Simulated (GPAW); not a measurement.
# Band structure of LiF

LiF, hexagonal, space group P6₃mc (No. 186), a = 3.061 Å and c = 4.807 Å. The plot shows bands calculated in GPAW with the LDA functional (a plane-wave cutoff of 600 eV). Dots are the computed points. Zero is the top of the valence band.

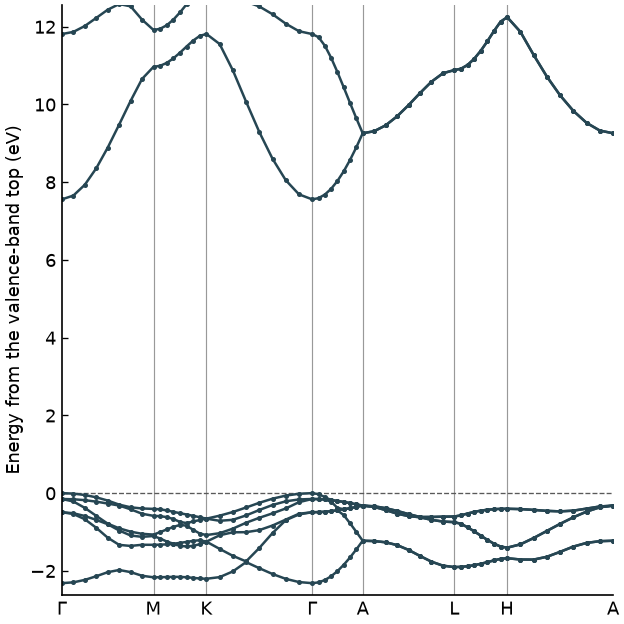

Both band edges lie at Γ on this path. The gap is 7.56 eV and direct on this path, to within 0.01 eV. The uppermost set of filled bands, six in number, spans 2.3 eV on these lines. LDA as a rule gives too small a gap, so the measured one is probably larger. LiF normally takes another structure (Fm3̄m).

Measured cost of this study's runs, whether or not they are used above (GPAW, LDA, LiF, 4 atoms, cutoff 600 eV), all on 4 MPI ranks of Intel Xeon Platinum 8375C at 2.90GHz (Ice Lake), shared host:

| run | k-mesh | wall time |
| --- | --- | --- |
| SCF | 9×9×6 | 7.2 s |
| bands | – | 6.8 s |

Each time is that of one step. Some steps read the files of earlier runs, which need not all be listed here.
